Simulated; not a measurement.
Field-gradient calculation of SiO₂

SiO₂ (R-3, 18 atoms in the cell), computed with DFT, r2SCAN, plane-wave PAW, default files, scalar-relativistic, no spin polarisation.

The structure derives from a Materials Project entry. It belongs to a series of runs on one base structure; here: functional r2SCAN. Figures and captions count atoms from 1; the log counts them from 0 in places.

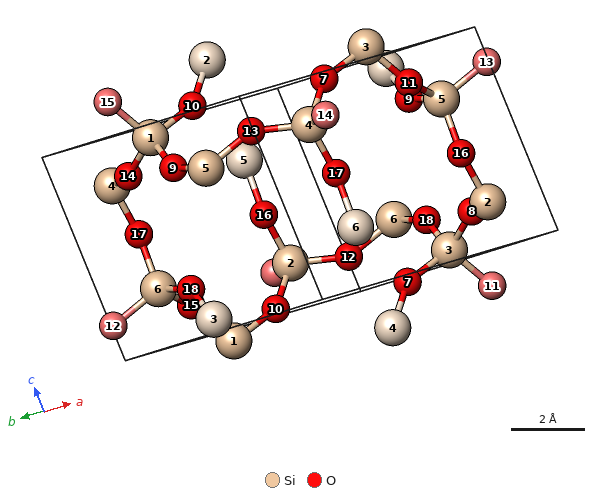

**Figure 1.** The input geometry (ball-and-stick view of the cell of the calculation, seen at an oblique angle; neighbours outside the cell are drawn fainter; atoms are numbered from 1 in the order of the input).

### The input
```yaml
crystal:
  lattice:
    - [6.2458945477, 3.6060688984, 2.3708512724]
    - [-6.2458945477, 3.6060688984, 2.3708512724]
    - [0.0, -7.2121377969, 2.3708512724]
  atoms:
    - { symbol: Si, position: [0.21438067, 0.72974754, 0.94299769] }
    - { symbol: Si, position: [0.72974754, 0.94299769, 0.21438067] }
    - { symbol: Si, position: [0.78561933, 0.27025246, 0.05700231] }
    - { symbol: Si, position: [0.27025246, 0.05700231, 0.78561933] }
    - { symbol: Si, position: [0.94299769, 0.21438067, 0.72974754] }
    - { symbol: Si, position: [0.05700231, 0.78561933, 0.27025246] }
    - { symbol: O, position: [0.5369346, 0.22270739, 0.97002496] }
    - { symbol: O, position: [0.83420903, 0.1565717, 0.19610937] }
    - { symbol: O, position: [0.02997504, 0.4630654, 0.77729261] }
    - { symbol: O, position: [0.4630654, 0.77729261, 0.02997504] }
    - { symbol: O, position: [0.80389063, 0.16579097, 0.8434283] }
    - { symbol: O, position: [0.8434283, 0.80389063, 0.16579097] }
    - { symbol: O, position: [0.1565717, 0.19610937, 0.83420903] }
    - { symbol: O, position: [0.16579097, 0.8434283, 0.80389063] }
    - { symbol: O, position: [0.19610937, 0.83420903, 0.1565717] }
    - { symbol: O, position: [0.77729261, 0.02997504, 0.4630654] }
    - { symbol: O, position: [0.22270739, 0.97002496, 0.5369346] }
    - { symbol: O, position: [0.97002496, 0.5369346, 0.22270739] }
kpoints:
  mp_grid: { grid: [4, 4, 4] }
scf:
  occupations: { method: fermi_dirac, width: 0.01 }
hamiltonian:
  xc: r2scan
  pseudopotentials: { kind: paw }
output:
  forces: true
  stress: true
  populations: true
  efg: { quadrupole_moments_barn: { O: -0.02558 }, contact_densities: true }
```

Hardware: 4 threads of Arm Neoverse N1, 54 GiB of memory available, shared host.

Run as:
```bash
dft run input.yaml --threads 4 --pin off --max-ram 8192MiB --backend cpu --events-out ev --progress --plain --runs-dir out
```

### Output
```
Engine: dft, aarch64-unknown-linux-gnu
Pseudopotentials: kind: paw
Pseudopotential: Si, paw, valence charge 4, recommended cutoff 500 eV (meta_gga), Si.paw
Pseudopotential: O, paw, valence charge 6, recommended cutoff 500 eV (meta_gga), O.paw
Functional definition: r2SCAN
  parameter k0 = 0.174
  parameter k1 = 0.065
  parameter a1 = 4.9479
  exchange = r2scan_x(k0 = k0, k1 = k1, a1 = a1)
  correlation = r2scan_c
Crystal: 18 atoms, lattice volume = 320.394 Å³
Basis set: ecut = 500 eV, 8115 PW (Γ), exchange–correlation on 240×240×240 points (64 copies of the dense FFT grid, shifted against one another)
Bands: 66, of which v1, the nominal top of the filled ones, is band 48 counted from 1 (47 counted from 0)
Symmetry: 6 space group operations
Space group: R-3 (ITA 148), of the structure as read, at distance tolerance 6.8e-5 Å
k-points: 14 of 64
Non-local potential: Si, projectors of the file, l = 0: 2, l = 1: 2, l = 2: 2
Non-local potential: O, projectors of the file, l = 0: 2, l = 1: 2, l = 2: 1
PAW form: soft (Blöchl's): semilocal exchange-correlation on the pseudo side does not see the compensation charge
PAW frozen core: Si, regenerated for the run's functional (the file was generated under x = pbe(κ = 0.804, μ = 0.2195149727645171), c = pbe(β = 0.06672455060314922))
PAW frozen core: O, regenerated for the run's functional (the file was generated under x = pbe(κ = 0.804, μ = 0.2195149727645171), c = pbe(β = 0.06672455060314922))
PAW one-centre angular grid: Si, 302 points (default); XC on 160 Gauss nodes
PAW one-centre angular grid: O, 302 points (default); XC on 160 Gauss nodes
Initial density: superposition of atomic densities (neutral atoms: chi_scale 0, normalization atom), corrected by the library's trained network
Initial wavefunctions: pseudopotential atomic-orbital guess
Functional: x = r2scan, c = r2scan; τ floored in thin density (d = 2e-4 eV/Å³)
SCF iter   1: F=—  HF=-10679.790253 eV  |F-HF|=—  |Δ(HF+E_count)|=         —  Δρ=6.02e-3  dr2=1.13e-1  dr2_τ=1.59e0  ethr=1.77e-3  ⟨swp⟩=7.9  Hψ=4868  notcnv=0  defer=32
preconditioner: auto → Resta (q_TF=auto, 2.232 Å⁻¹)  ε∞=2.3  [insulator: Δε(μ)=6.546 eV  Ē_g=17.753 eV  σ=0.010 eV  W_gap=1.00  n_scr=54 (ndim 8)  ℏωp=20.3 eV  f_vac=0.354  D(μ)=0.00/eV (n_scr^D=0)  ε∞_Penn≈2.3  vacuum switching on, ρ_ref=2.3e-2 e/Å³]
SCF iter   2: F=—  HF=-10680.293915 eV  |F-HF|=—  |Δ(HF+E_count)|=   5.04e-1  Δρ=3.89e-3  dr2=2.98e-2  dr2_τ=2.72e-3  ethr=1.18e-4  ⟨swp⟩=3.0  Hψ=1882  notcnv=0  defer=179
SCF iter   3: F=—  HF=-10680.294387 eV  |F-HF|=—  |Δ(HF+E_count)|=   4.73e-4  Δρ=5.94e-4  dr2=1.02e-3  dr2_τ=3.30e-4  ethr=3.10e-5  ⟨swp⟩=4.0  Hψ=1447  notcnv=0  defer=179
SCF iter   4: F=—  HF=-10680.294503 eV  |F-HF|=—  |Δ(HF+E_count)|=   1.16e-4  Δρ=1.88e-4  dr2=6.89e-5  dr2_τ=6.40e-6  ethr=1.06e-6  ⟨swp⟩=3.5  Hψ=1551  notcnv=0  defer=179
SCF iter   5: F=—  HF=-10680.294672 eV  |F-HF|=—  |Δ(HF+E_count)|=   1.69e-4  Δρ=7.89e-5  dr2=1.65e-5  dr2_τ=1.40e-6  ethr=7.18e-8  ⟨swp⟩=2.0  Hψ=1600  notcnv=0  defer=179
SCF iter   6: F=—  HF=-10680.294672 eV  |F-HF|=—  |Δ(HF+E_count)|=   4.88e-7  Δρ=4.06e-5  dr2=5.05e-6  dr2_τ=1.25e-7  ethr=1.72e-8  ⟨swp⟩=2.1  Hψ=1177  notcnv=0  defer=179
SCF iter   7: F=—  HF=-10680.294672 eV  |F-HF|=—  |Δ(HF+E_count)|=   3.89e-7  Δρ=1.46e-5  dr2=6.47e-7  dr2_τ=1.33e-8  ethr=5.26e-9  ⟨swp⟩=3.0  Hψ=1464  notcnv=0  defer=179
SCF iter   8: F=-10680.294672 eV  HF=-10680.294672 eV  |F-HF|=1.13e-10  |Δ(HF+E_count)|=   1.47e-8  Δρ=1.07e-6  dr2=3.64e-9  dr2_τ=4.82e-10  ethr=1.04e-10  ⟨swp⟩=15.5  Hψ=5624  notcnv=0
SCF 1 converged in 8 iterations: F = -10680.294672 eV  dr2 = 3.64e-9
  greatest PAW one-centre occupation: 0.869 electrons in one spin orbital (limit 2), on the O atom at site 14 (counted from 0), in its partial waves of l = 0
SCF converged after 8 iterations
Free energy (F): -10680.294672 eV
Harris-Foulkes:  -10680.294672 eV  (|F-HF|=1.13e-10)
Internal energy: -10680.294672 eV  (E = F + TS)
E sigma→0 (E₀):  -10680.294672 eV
Fermi energy:    2.362437 eV
--- Per-component energies (eV) ---
  E_band       = -769.356458
  E_kinetic    = 2431.395477
  E_local      = -9021.274678  (includes V_loc(G=0)·N_el)
  E_nonlocal   = 708.061382
  E_hartree    = 3539.361981
  E_xc         = -1200.031822
  E_vxc        = -1589.235206  (∫ρ·V_xc dr)
  E_paw        = -5051.711367  (= ΣΔE_a)
  E_vpaw       = -477.723607  (= ΣTr[D̂ρ^β])
  E_aug_tail   = 0.012554  (compensation charges beyond the density's cutoff)
  E_vtau       = 100.680108  (kinetic-family band-sum trace: ∫τ·v_τ [+ j·A + Jᵃ·Aᵃ] dr)
  E_ewald      = -2085.266309
  E_core_change = -0.841889  (= ΣΔE_core)
  E_smearing   = -0.000000  (= −TS)
  E_closure    = -0.000000  (closes the sum)
  Σ components = -10680.294672   (vs F -10680.294672, Δ=0.00e0)
--- Forces (eV/Å), atoms counted from 1 ---
  atom   1  Si    -0.00132878    -0.02777551     0.00742929
  atom   2  Si    -0.02338990     0.01503851     0.00742929
  atom   3  Si     0.00132878     0.02777551    -0.00742929
  atom   4  Si     0.02338990    -0.01503851    -0.00742929
  atom   5  Si     0.02471869     0.01273699     0.00742929
  atom   6  Si    -0.02471869    -0.01273699    -0.00742929
  atom   7  O     -0.01412909    -0.00727857    -0.00692477
  atom   8  O      0.01208790    -0.00788328     0.01307338
  atom   9  O     -0.01336798     0.00859687     0.00692477
  atom  10  O      0.01412909     0.00727857     0.00692477
  atom  11  O     -0.00078317    -0.01441007    -0.01307338
  atom  12  O      0.01287107     0.00652679    -0.01307338
  atom  13  O     -0.01287107    -0.00652679     0.01307338
  atom  14  O     -0.01208790     0.00788328    -0.01307338
  atom  15  O      0.00078317     0.01441007     0.01307338
  atom  16  O     -0.00076112    -0.01587544     0.00692477
  atom  17  O      0.00076112     0.01587544    -0.00692477
  atom  18  O      0.01336798    -0.00859687    -0.00692477
  max |Σ_I F_I| component: 3.47e-18 eV/Å
--- Stress (GPa, compression-positive) ---
        0.075333      -0.000001      -0.000000
        0.000001       0.075333       0.000000
        0.000000       0.000000       0.060489
  P = ⅓ Tr σ = 0.0704 GPa (0.704 kbar)
--- PAW observables at the nuclei: V_zz in 10²¹ V/m², potentials from the cell's mean, atoms counted from 1 ---
  atom   1  Si V_zz =    -0.775066   η = 0.2453   by run symmetry: allowed
            electrostatic potential = -1351.004199 V   contact ρ = 12779.564260 e/Å³
  atom   2  Si V_zz =    -0.775066   η = 0.2453   by run symmetry: allowed
            electrostatic potential = -1351.004199 V   contact ρ = 12779.564258 e/Å³
  atom   3  Si V_zz =    -0.775066   η = 0.2453   by run symmetry: allowed
            electrostatic potential = -1351.004199 V   contact ρ = 12779.564260 e/Å³
  atom   4  Si V_zz =    -0.775066   η = 0.2453   by run symmetry: allowed
            electrostatic potential = -1351.004199 V   contact ρ = 12779.564258 e/Å³
  atom   5  Si V_zz =    -0.775066   η = 0.2453   by run symmetry: allowed
            electrostatic potential = -1351.004199 V   contact ρ = 12779.564259 e/Å³
  atom   6  Si V_zz =    -0.775066   η = 0.2453   by run symmetry: allowed
            electrostatic potential = -1351.004199 V   contact ρ = 12779.564259 e/Å³
  atom   7  O  V_zz =    +9.314777   η = 0.1451   by run symmetry: allowed   C_q = -5.7614 MHz
            electrostatic potential = -616.119904 V   contact ρ = 2148.243894 e/Å³
  atom   8  O  V_zz =    +9.209339   η = 0.1867   by run symmetry: allowed   C_q = -5.6962 MHz
            electrostatic potential = -616.170646 V   contact ρ = 2148.363633 e/Å³
  atom   9  O  V_zz =    +9.314777   η = 0.1451   by run symmetry: allowed   C_q = -5.7614 MHz
            electrostatic potential = -616.119904 V   contact ρ = 2148.243894 e/Å³
  atom  10  O  V_zz =    +9.314777   η = 0.1451   by run symmetry: allowed   C_q = -5.7614 MHz
            electrostatic potential = -616.119904 V   contact ρ = 2148.243894 e/Å³
  atom  11  O  V_zz =    +9.209339   η = 0.1867   by run symmetry: allowed   C_q = -5.6962 MHz
            electrostatic potential = -616.170646 V   contact ρ = 2148.363633 e/Å³
  atom  12  O  V_zz =    +9.209339   η = 0.1867   by run symmetry: allowed   C_q = -5.6962 MHz
            electrostatic potential = -616.170646 V   contact ρ = 2148.363633 e/Å³
  atom  13  O  V_zz =    +9.209339   η = 0.1867   by run symmetry: allowed   C_q = -5.6962 MHz
            electrostatic potential = -616.170646 V   contact ρ = 2148.363633 e/Å³
  atom  14  O  V_zz =    +9.209339   η = 0.1867   by run symmetry: allowed   C_q = -5.6962 MHz
            electrostatic potential = -616.170646 V   contact ρ = 2148.363633 e/Å³
  atom  15  O  V_zz =    +9.209339   η = 0.1867   by run symmetry: allowed   C_q = -5.6962 MHz
            electrostatic potential = -616.170646 V   contact ρ = 2148.363633 e/Å³
  atom  16  O  V_zz =    +9.314777   η = 0.1451   by run symmetry: allowed   C_q = -5.7614 MHz
            electrostatic potential = -616.119904 V   contact ρ = 2148.243894 e/Å³
  atom  17  O  V_zz =    +9.314777   η = 0.1451   by run symmetry: allowed   C_q = -5.7614 MHz
            electrostatic potential = -616.119904 V   contact ρ = 2148.243894 e/Å³
  atom  18  O  V_zz =    +9.314777   η = 0.1451   by run symmetry: allowed   C_q = -5.7614 MHz
            electrostatic potential = -616.119904 V   contact ρ = 2148.243894 e/Å³
--- Band table (eV; the first three rows and the last of 14) ---
  k-point 0: bands = ["-21.2268", "-20.3046", "-20.2805", "-20.2805", "-19.8528", "-19.8528", "-19.1882", "-19.1882", "-19.1817", "-19.1817", "-19.1683", "-19.1643", "-9.2795", "-9.2795", "-8.4106", "-8.4106", "-8.2070", "-6.5107", "-6.4507", "-6.3323", "-6.3323", "-6.1411", "-6.1411", "-5.4291", "-4.2877", "-4.2877", "-3.8635", "-3.4681", "-3.4056", "-3.4056", "-3.0764", "-3.0764", "-2.9628", "-2.6930", "-2.6930", "-2.6637", "-2.4014", "-2.4014", "-2.3144", "-1.9756", "-1.9248", "-1.9248", "-1.5903", "-1.5903", "-1.3055", "-1.2250", "-1.2250", "-1.0033", "5.5814", "8.9484", "8.9484", "9.2054", "9.2054", "9.2087", "9.2597", "9.4328", "9.5676", "9.5676", "10.0634", "10.1248", "10.1248", "10.3536", "10.3536", "10.6893", "10.9149", "10.9542"]
  k-point 1: bands = ["-21.1444", "-20.5266", "-20.3190", "-20.2921", "-19.8149", "-19.6679", "-19.2100", "-19.1949", "-19.1836", "-19.1732", "-19.1695", "-19.1624", "-9.5963", "-9.3048", "-8.4214", "-8.2323", "-7.9131", "-6.5691", "-6.4529", "-6.3590", "-6.2868", "-6.1362", "-6.0510", "-5.5427", "-4.3039", "-4.2309", "-3.8813", "-3.5524", "-3.4509", "-3.3866", "-3.0478", "-3.0062", "-2.9657", "-2.7533", "-2.6546", "-2.6224", "-2.4624", "-2.4098", "-2.3832", "-2.0928", "-2.0049", "-1.8527", "-1.6277", "-1.5126", "-1.2467", "-1.2409", "-1.2172", "-0.9752", "5.9979", "8.3389", "8.8365", "8.8583", "9.0239", "9.0936", "9.1652", "9.5924", "9.6241", "9.7393", "9.9392", "10.1436", "10.3037", "10.4123", "10.6259", "10.8912", "11.0627", "11.0774"]
  k-point 2: bands = ["-20.9777", "-20.7944", "-20.3344", "-20.3004", "-19.7775", "-19.5403", "-19.2302", "-19.2101", "-19.1833", "-19.1747", "-19.1632", "-19.1604", "-9.7972", "-9.3285", "-8.4487", "-8.2383", "-7.4019", "-6.8310", "-6.4024", "-6.3666", "-6.2618", "-6.1036", "-5.8373", "-5.7882", "-4.3219", "-4.1568", "-3.8935", "-3.6038", "-3.5340", "-3.3737", "-3.1699", "-2.9471", "-2.8578", "-2.6662", "-2.6523", "-2.5791", "-2.5086", "-2.4547", "-2.3617", "-2.3352", "-2.0524", "-1.7841", "-1.6917", "-1.4957", "-1.2369", "-1.2068", "-1.0624", "-1.0525", "6.9416", "7.1775", "8.6684", "8.7586", "8.9838", "9.0565", "9.1159", "9.4824", "9.7289", "9.7303", "10.0701", "10.2658", "10.3199", "10.4293", "10.6773", "10.8996", "11.2064", "11.3792"]
  k-point 13: bands = ["-20.8116", "-20.8116", "-20.3104", "-20.3104", "-20.2935", "-19.2694", "-19.1841", "-19.1766", "-19.1766", "-19.1581", "-19.1544", "-19.1544", "-10.4418", "-8.5339", "-8.5339", "-8.4606", "-6.9048", "-6.9048", "-6.3379", "-6.3379", "-6.2576", "-6.0200", "-6.0200", "-5.9401", "-4.4235", "-3.9025", "-3.9025", "-3.6206", "-3.4336", "-3.4336", "-3.2627", "-2.8621", "-2.8621", "-2.7915", "-2.5640", "-2.5640", "-2.5586", "-2.5586", "-2.3013", "-2.2136", "-2.1029", "-2.1029", "-2.0162", "-1.3776", "-1.3776", "-1.0939", "-1.0939", "-0.8616", "7.8121", "7.8411", "7.8411", "8.2734", "8.3322", "8.3322", "9.6511", "9.6511", "9.7337", "9.9238", "10.3109", "10.3109", "10.9871", "11.0399", "11.0617", "11.0617", "11.3488", "11.3488"]
--- Löwdin populations: 18 sites ---
  site symbol       q [e]
     0     Si      2.1168
     1     Si      2.1168
     2     Si      2.1168
     3     Si      2.1168
     4     Si      2.1168
     5     Si      2.1168
     6      O      6.8315
     7      O      6.8315
     8      O      6.8315
     9      O      6.8315
    10      O      6.8315
    11      O      6.8315
    12      O      6.8315
    13      O      6.8315
    14      O      6.8315
    15      O      6.8315
    16      O      6.8315
    17      O      6.8315
  spilling = 0.013768 (of n_electrons = 96.000000)
```

### File populations.tsv
```
# site	symbol	l	j	q
# orbitals = lowdin
# n_electrons = 96.000000
# spilling = 0.013768
0	Si	0_3S	-	0.657252
0	Si	1_3P	-	1.459533
1	Si	0_3S	-	0.657252
1	Si	1_3P	-	1.459533
2	Si	0_3S	-	0.657252
2	Si	1_3P	-	1.459533
3	Si	0_3S	-	0.657252
3	Si	1_3P	-	1.459533
4	Si	0_3S	-	0.657252
4	Si	1_3P	-	1.459533
5	Si	0_3S	-	0.657252
5	Si	1_3P	-	1.459533
6	O	0_2S	-	1.601381
6	O	1_2P	-	5.230085
7	O	0_2S	-	1.605539
7	O	1_2P	-	5.225921
8	O	0_2S	-	1.601381
8	O	1_2P	-	5.230085
9	O	0_2S	-	1.601381
9	O	1_2P	-	5.230085
10	O	0_2S	-	1.605539
10	O	1_2P	-	5.225921
11	O	0_2S	-	1.605539
11	O	1_2P	-	5.225921
12	O	0_2S	-	1.605539
12	O	1_2P	-	5.225921
13	O	0_2S	-	1.605539
13	O	1_2P	-	5.225921
14	O	0_2S	-	1.605539
14	O	1_2P	-	5.225921
15	O	0_2S	-	1.601381
15	O	1_2P	-	5.230085
16	O	0_2S	-	1.601381
16	O	1_2P	-	5.230085
17	O	0_2S	-	1.601381
17	O	1_2P	-	5.230085
```

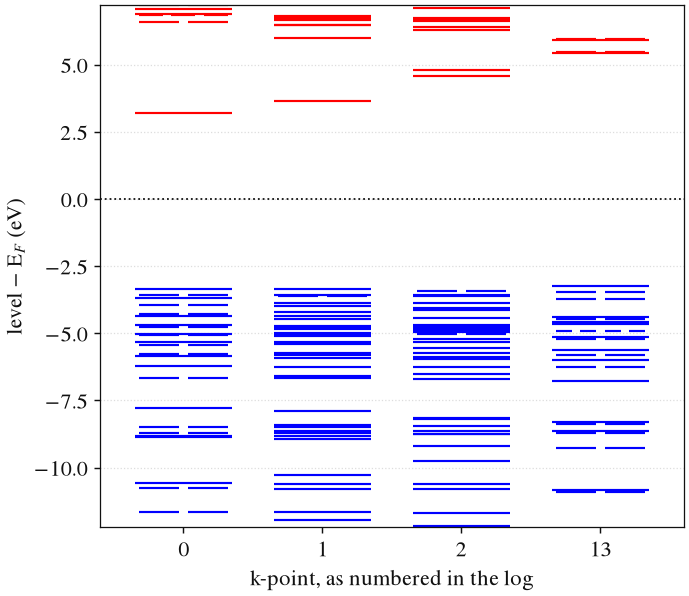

**Figure 2.** Kohn–Sham levels near the Fermi level (dotted) at the few k-points that the log prints; levels within 0.02 eV of each other stand side by side. Among these points the highest filled and lowest empty levels are 6.44 eV apart, which is the gap on the mesh.

### Key numbers

```tsv
quantity	value
outcome	converged
space group (tolerance 0.01 Å)	R-3 (148)
electrons treated	96
free energy	−10680.2947 eV
Fermi energy	2.362 eV
gap on the k-point mesh	6.44 eV
pressure	0.07 GPa
field gradient V_zz (10²¹ V/m²)	Si −0.78, Si −0.78, Si −0.78, Si −0.78, Si −0.78, Si −0.78, O 9.31, O 9.21 (the first 8 of 18 sites)
largest force (length of the vector)	0.029 eV/Å
wall time	31 s (CPU time 2 min)
peak memory	1.8 GiB
```
